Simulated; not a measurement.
## Single-point calculation of CoPtO2 (part 1 of 2)

- system: CoPtO2 (4 atoms in the cell)
- method: DFT, PBE, PAW with the program's default frozen-core files, scalar-relativistic, spin-polarised

The structure derives from a Materials Project entry. It belongs to a series of runs on one base structure; here: field of 1000 T on the spins, PAW files. Figures and captions count atoms from 1; the log counts them from 0 in places.

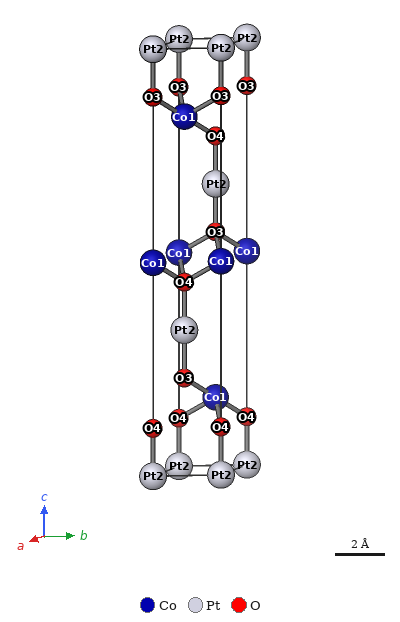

*The input geometry (ball-and-stick view of the cell 3 times as large as that of the calculation, set on its symmetry axes, seen slightly off an axis; atoms are numbered from 1 in the order of the input).*

Near neighbours in the crystal (not all of them lie inside the picture): Co has 6 O at 1.90 Å; Pt has 2 O at 2.00 Å; O has 3 Co at 1.90 Å and 1 Pt at 2.00 Å.

**Key numbers**

- outcome: converged
- space group (tolerance 0.01 Å): R-3m (166)
- electrons treated: 47
- free energy: −18782.4085 eV
- Fermi energy: 16.676 eV
- net moment of the cell: 0.11 μB
- integrated absolute moment: 0.11 μB
- pressure: 6.37 GPa
- largest force (length of the vector): 0.038 eV/Å
- hardware: 2 threads of AMD EPYC (Zen 3), 16 GiB of memory available, shared host
- wall time: 17 s (CPU time 34 s)
- peak memory: 0.61 GiB

**Notes**

Spin–orbit coupling is left out, which matters for Pt. The cell is under a pressure of 6.4 GPa at this level, so it is not at its equilibrium volume.

**Input file**
```yaml
crystal:
  lattice:
    - [1.4122699173, 0.8153744169, 5.9393891094]
    - [-1.4122699173, 0.8153744169, 5.9393891094]
    - [0.0, -1.6307488338, 5.9393891094]
  atoms:
    - { symbol: Co, position: [0.5, 0.5, 0.5], spin: 0.05 }
    - { symbol: Pt, position: [0.0, 0.0, 0.0], spin: 0.05 }
    - { symbol: O, position: [0.88775597, 0.88775597, 0.88775597] }
    - { symbol: O, position: [0.11224403, 0.11224403, 0.11224403] }
magnetization:
  spin_polarized: true
  magnetic_field: 1000
kpoints:
  mp_grid: { grid: [12, 12, 12] }
scf:
  occupations: { method: fermi_dirac, width: 0.05 }
  convergence: { dr2_threshold: 1.0e-10 }
  lower_state_search: "off"
hamiltonian:
  xc: pbe
  pseudopotentials: { kind: paw }
output:
  forces: true
  stress: true
  eigenvalues: true
  write_density: true
  write_potential: true
  elf: true
  volumetric_format: npy
```

Launched with:
```bash
dft run input.yaml --threads 2 --pin off --max-ram 6144MiB --backend cpu --events-out ev --progress --plain --runs-dir out
```

**The program's output**
```
basis.fft_grid_basis auto: the FFT boxes are laid along the combinations [[1, -1, 0], [0, 1, 0], [0, -1, 1]] of the cell's own vectors, 2.825, 6.159 and 2.825 Å long. The dense box has 20×45×20 points. Along the cell's own vectors, as sized, it would have 45×45×45, 5.06 times as many. Of the 12 symmetry operations that the crystal satisfies within crystal.symmetry.tolerance (time reversal apart; of a slab, those that keep its plane) the dense box along the cell's own vectors carries 12, and the one as laid loses 8 of those. basis.fft_grid_basis: typed keeps the cell's own vectors: state it where this run's energies or levels are differenced outside the engine with another run's, or held beside a run that keeps those vectors. Those combinations have planes normal to reciprocal vector 3, as the cell's own vectors have. Each planar average written beside output.write_density, output.write_potential has a row for each plane of the box: 20. The volumetric files lie along those combinations, not along the cell's own vectors: a cube or XSF file states them, and fields.json those of NumPy files.
Engine: dft, x86_64-unknown-linux-gnu
Pseudopotentials: kind: paw
Pseudopotential: Co, paw, valence charge 17, recommended cutoff 420 eV (normal), Co.paw
Pseudopotential: Pt, paw, valence charge 18, recommended cutoff 420 eV (normal), Pt.paw
Pseudopotential: O, paw, valence charge 6, recommended cutoff 420 eV (normal), O.paw
Functional definition: PBE
  parameter kappa = 0.804
  parameter beta = 0.06672455060314922
  exchange = pbe_x(kappa = kappa, mu = beta*pi^2/3)
  correlation = pbe_c(beta = beta)
Crystal: 4 atoms, lattice volume = 41.036 Å³
Basis set: ecut = 420 eV, 805 PW (Γ), FFT grids on a1−a2, a2, −a2+a3, exchange–correlation on 40×90×40 points (8 copies of the dense FFT grid, shifted against one another)
Bands: 29, of which v1, the nominal top of the filled ones, is band 24 counted from 1 (23 counted from 0)
Symmetry: 12 space group operations
Space group: R-3m (ITA 166), of the structure as read, at distance tolerance 3.4e-5 Å
Magnetic group: BNS 166.97 (UNI 1327), of the structure as read, at distance tolerance 3.4e-5 Å
k-points: 189 of 1728
Non-local potential: Co, projectors of the file, l = 0: 3, l = 1: 2, l = 2: 3, l = 3: 1
Non-local potential: Pt, projectors of the file, l = 0: 3, l = 1: 2, l = 2: 2, l = 3: 1
Non-local potential: O, projectors of the file, l = 0: 2, l = 1: 2, l = 2: 1
PAW form: soft (Blöchl's): semilocal exchange-correlation on the pseudo side does not see the compensation charge
PAW one-centre angular grid: Co, 590 points (default); XC on 64 Gauss nodes
PAW one-centre angular grid: Pt, 590 points (default); XC on 64 Gauss nodes
PAW one-centre angular grid: O, 110 points (default); XC on 64 Gauss nodes
Initial density: superposition of atomic densities (chi_scale 0.1, normalization cell, long waves kept (reshape's long-wave potential 0.28 eV rms))
Starting moments: Σ|m| = 0.1 μB on 2 of 4 sites
Magnetic field: 1000 T along the axis of the moments, on the spin alone (57.8838 meV per μB along it)
Initial wavefunctions: pseudopotential atomic-orbital guess
Functional: x = pbe(κ = 0.804, μ = 0.2195149727645171), c = pbe(β = 0.06672455060314922)
SCF iter   1: F=—  HF=-18787.725599 eV  |F-HF|=—  |Δ(HF+E_count)|=         —  Δρ=2.18e-1 (↑2.18e-1 ↓2.16e-1)  dr2=9.36e1  dr2_m=4.12e-3  M=0.205 μB ∫|m|=0.205 μB  β_m=1.00  ethr=3.10e-3  ⟨swp⟩=5.4  Hψ=39266  notcnv=0
preconditioner: auto → Kerker (q_TF=auto, 2.791 Å⁻¹)  [metal: Δε(μ)=0.006 eV  Ē_g=11.043 eV  σ=0.050 eV  W_gap=0.03  n_scr=16 (ndim 8)  ℏωp=32.3 eV  f_vac=0.000  D(μ)=2.94/eV (n_scr^D=36)]
spin=Collinear: Kerker preconditioning applied to the charge; magnetization (m = ρ↑ − ρ↓) channel mixes plain (no charge-response kernel on spin).
SCF iter   2: F=—  HF=-18784.702050 eV  |F-HF|=—  |Δ(HF+E_count)|=    3.02e0  Δρ=1.74e-1 (↑1.35e-1 ↓1.74e-1)  dr2=2.84e1  dr2_m=1.94e-1  M=0.448 μB ∫|m|=0.448 μB  β_m=0.30  ethr=3.10e-3  ⟨swp⟩=3.9  Hψ=28012  notcnv=0  defer=29
SCF iter   3: F=—  HF=-18782.565972 eV  |F-HF|=—  |Δ(HF+E_count)|=    2.14e0  Δρ=4.57e-2 (↑4.57e-2 ↓4.13e-2)  dr2=9.24e-1  dr2_m=3.35e-2  M=0.106 μB ∫|m|=0.116 μB  β_m=0.30  ethr=3.10e-3  ⟨swp⟩=3.0  Hψ=25099  notcnv=0  defer=241
SCF iter   4: F=—  HF=-18782.441619 eV  |F-HF|=—  |Δ(HF+E_count)|=   1.24e-1  Δρ=3.23e-2 (↑3.23e-2 ↓2.97e-2)  dr2=4.79e-1  dr2_m=1.80e-2  M=0.106 μB ∫|m|=0.113 μB  β_m=0.30  ethr=1.97e-3  ⟨swp⟩=2.1  Hψ=15746  notcnv=0  defer=155
SCF iter   5: F=—  HF=-18782.460752 eV  |F-HF|=—  |Δ(HF+E_count)|=   1.91e-2  Δρ=1.36e-2 (↑1.36e-2 ↓1.21e-2)  dr2=1.76e-1  dr2_m=9.14e-3  M=0.100 μB ∫|m|=0.106 μB  β_m=0.30  ethr=1.02e-3  ⟨swp⟩=2.7  Hψ=21572  notcnv=0  defer=166
SCF iter   6: F=—  HF=-18782.415143 eV  |F-HF|=—  |Δ(HF+E_count)|=   4.56e-2  Δρ=8.77e-3 (↑8.77e-3 ↓3.66e-3)  dr2=7.50e-2  dr2_m=5.30e-3  M=0.102 μB ∫|m|=0.106 μB  β_m=0.30  ethr=3.75e-4  ⟨swp⟩=2.3  Hψ=20106  notcnv=0  defer=61
SCF iter   7: F=—  HF=-18782.412655 eV  |F-HF|=—  |Δ(HF+E_count)|=   2.49e-3  Δρ=6.34e-3 (↑6.34e-3 ↓2.70e-3)  dr2=4.46e-2  dr2_m=2.91e-3  M=0.103 μB ∫|m|=0.106 μB  β_m=0.30  ethr=1.60e-4  ⟨swp⟩=2.0  Hψ=12364  notcnv=0  defer=61
SCF iter   8: F=—  HF=-18782.410960 eV  |F-HF|=—  |Δ(HF+E_count)|=   1.69e-3  Δρ=5.51e-3 (↑3.12e-3 ↓5.51e-3)  dr2=2.41e-2  dr2_m=8.23e-4  M=0.109 μB ∫|m|=0.111 μB  β_m=0.30  ethr=9.48e-5  ⟨swp⟩=2.3  Hψ=14400  notcnv=0  defer=61
SCF iter   9: F=—  HF=-18782.410025 eV  |F-HF|=—  |Δ(HF+E_count)|=   9.35e-4  Δρ=3.94e-3 (↑2.06e-3 ↓3.94e-3)  dr2=1.14e-2  dr2_m=5.04e-4  M=0.109 μB ∫|m|=0.111 μB  β_m=0.30  ethr=5.13e-5  ⟨swp⟩=1.1  Hψ=14000  notcnv=0  defer=50
Mixer restart at iter 9: flushing history
spin-set hold released at iteration 9 (site moments contracting): the magnetisation degrees of freedom join the quasi-Newton model from the next iteration; the mixer history was flushed
SCF iter  10: F=—  HF=-18782.409271 eV  |F-HF|=—  |Δ(HF+E_count)|=   7.55e-4  Δρ=1.90e-3 (↑8.98e-4 ↓1.90e-3)  dr2=1.23e-3  dr2_m=3.73e-4  M=0.109 μB ∫|m|=0.110 μB  β_m=0.45  ethr=2.43e-5  ⟨swp⟩=1.0  Hψ=10912  notcnv=0  defer=50
SCF iter  11: F=—  HF=-18782.408875 eV  |F-HF|=—  |Δ(HF+E_count)|=   3.95e-4  Δρ=2.25e-3 (↑1.66e-3 ↓2.25e-3)  dr2=5.16e-3  dr2_m=4.68e-5  M=0.111 μB ∫|m|=0.112 μB  β_m=0.41  ethr=2.61e-6  ⟨swp⟩=2.0  Hψ=19992  notcnv=0  defer=50
SCF iter  12: F=—  HF=-18782.408354 eV  |F-HF|=—  |Δ(HF+E_count)|=   5.21e-4  Δρ=6.99e-4 (↑6.99e-4 ↓3.58e-4)  dr2=3.29e-4  dr2_m=2.08e-5  M=0.110 μB ∫|m|=0.111 μB  β_m=0.70  ethr=2.61e-6  ⟨swp⟩=2.1  Hψ=13246  notcnv=0  defer=50
SCF iter  13: F=—  HF=-18782.408414 eV  |F-HF|=—  |Δ(HF+E_count)|=   5.97e-5  Δρ=5.53e-4 (↑5.53e-4 ↓3.57e-4)  dr2=3.13e-4  dr2_m=5.09e-6  M=0.111 μB ∫|m|=0.111 μB  β_m=0.71  ethr=7.00e-7  ⟨swp⟩=2.1  Hψ=12592  notcnv=0  defer=50
SCF iter  14: F=—  HF=-18782.408394 eV  |F-HF|=—  |Δ(HF+E_count)|=   2.00e-5  Δρ=1.07e-4 (↑1.07e-4 ↓4.63e-5)  dr2=2.50e-5  dr2_m=5.37e-7  M=0.111 μB ∫|m|=0.112 μB  β_m=0.70  ethr=6.65e-7  ⟨swp⟩=1.0  Hψ=10912  notcnv=0  defer=50
SCF iter  15: F=—  HF=-18782.408494 eV  |F-HF|=—  |Δ(HF+E_count)|=   1.01e-4  Δρ=2.56e-5 (↑2.44e-5 ↓2.56e-5)  dr2=3.40e-6  dr2_m=2.48e-8  M=0.112 μB ∫|m|=0.112 μB  β_m=0.76  ethr=5.31e-8  ⟨swp⟩=1.4  Hψ=11114  notcnv=0  defer=50
SCF iter  16: F=—  HF=-18782.408493 eV  |F-HF|=—  |Δ(HF+E_count)|=   1.24e-6  Δρ=1.95e-5 (↑1.19e-5 ↓1.95e-5)  dr2=6.80e-7  dr2_m=8.99e-9  M=0.112 μB ∫|m|=0.112 μB  β_m=0.88  ethr=7.23e-9  ⟨swp⟩=1.0  Hψ=10912  notcnv=0  defer=50
SCF iter  17: F=—  HF=-18782.408493 eV  |F-HF|=—  |Δ(HF+E_count)|=   9.20e-9  Δρ=7.85e-6 (↑4.57e-6 ↓7.85e-6)  dr2=5.42e-8  dr2_m=1.59e-9  M=0.112 μB ∫|m|=0.112 μB  β_m=0.94  ethr=1.45e-9  ⟨swp⟩=1.0  Hψ=10950  notcnv=0  defer=50
SCF iter  18: F=—  HF=-18782.408493 eV  |F-HF|=—  |Δ(HF+E_count)|=   1.49e-9  Δρ=1.35e-6 (↑1.35e-6 ↓6.68e-7)  dr2=7.37e-10  dr2_m=1.75e-10  M=0.112 μB ∫|m|=0.112 μB  β_m=0.96  ethr=1.15e-10  ⟨swp⟩=2.0  Hψ=14219  notcnv=0  defer=50
SCF iter  19: F=—  HF=-18782.408493 eV  |F-HF|=—  |Δ(HF+E_count)|=  5.09e-11  Δρ=7.28e-7 (↑7.28e-7 ↓4.74e-7)  dr2=4.40e-10  dr2_m=1.47e-11  M=0.112 μB ∫|m|=0.112 μB  β_m=0.79  ethr=1.57e-12  ⟨swp⟩=2.0  Hψ=18993  notcnv=0  defer=50
SCF iter  20: F=-18782.408493 eV  HF=-18782.408493 eV  |F-HF|=3.64e-11  |Δ(HF+E_count)|=  7.28e-11  Δρ=2.05e-7 (↑1.62e-7 ↓2.05e-7)  dr2=4.54e-11  dr2_m=1.86e-12  M=0.112 μB ∫|m|=0.112 μB  ethr=1.00e-12  ⟨swp⟩=4.8  Hψ=51241  notcnv=0
SCF 1 converged in 20 iterations: F = -18782.408493 eV  dr2 = 4.54e-11
  greatest PAW one-centre occupation: 1.000 electrons in one spin orbital (limit 2), on the Co atom at site 0 (counted from 0), in its partial waves of l = 1
```

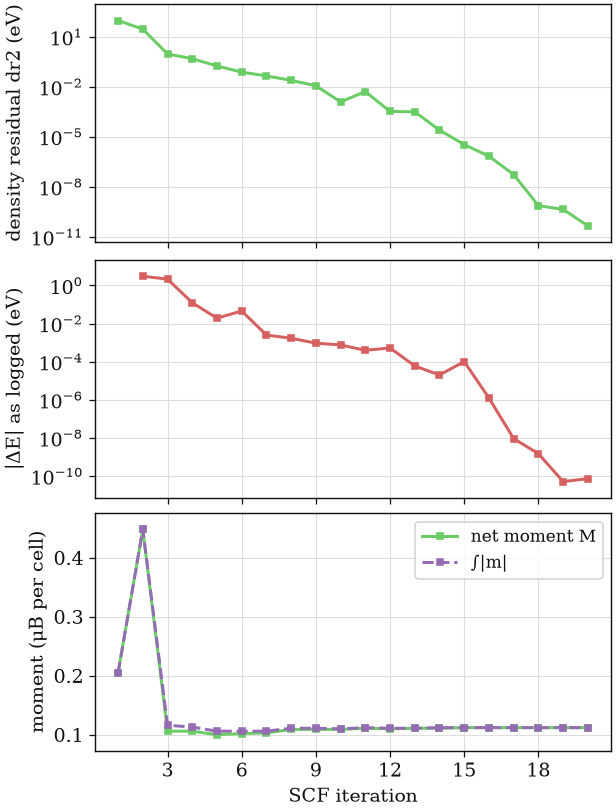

*Convergence of the self-consistent field: density residual dr2, size of the energy change and magnetic moment against the SCF iteration.*

The residual comes down, with one marked jump up, by a factor of about 4, at step 11. The net moment goes from 0.2 to 0.1 μB per cell.
